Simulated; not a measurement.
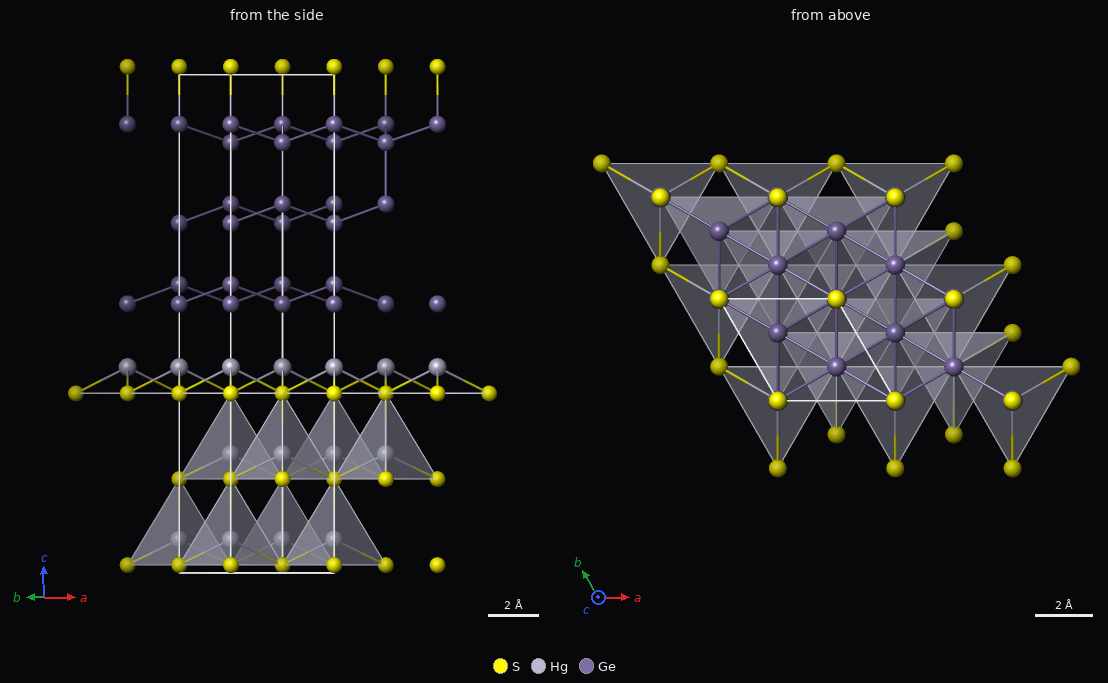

A polyhedral picture of a periodic stack of two materials, seen from the side and from above; the box is the simulation cell in a reduced setting, and 2×2 cells are drawn in the plane (a layer on the cell's face shows at both ends).

Name the layers and the planes on which they meet.

HgS (1 1 1) (F-43m, 6 atoms) and Ge (1 1 1) (Fd-3m, 6 atoms).

Give the in-plane cell and the period of the stack.

The in-plane vectors are 4.16 and 4.16 Å long, those of HgS, to which Ge is strained; the stack repeats after 20.0 Å.

The atoms and the stacking vector were relaxed with DFT PBEsol, scalar-relativistic, plane waves, PAW, the in-plane cell held. The two parents, named as they started, are listed structures, not always the stable forms, and thin layers can change their stacking on relaxation.

Timing: the PBEsol cell relaxation behind this (12 atoms in its input) took 17 min of wall time on one thread (processor not recorded). The program was a development build.
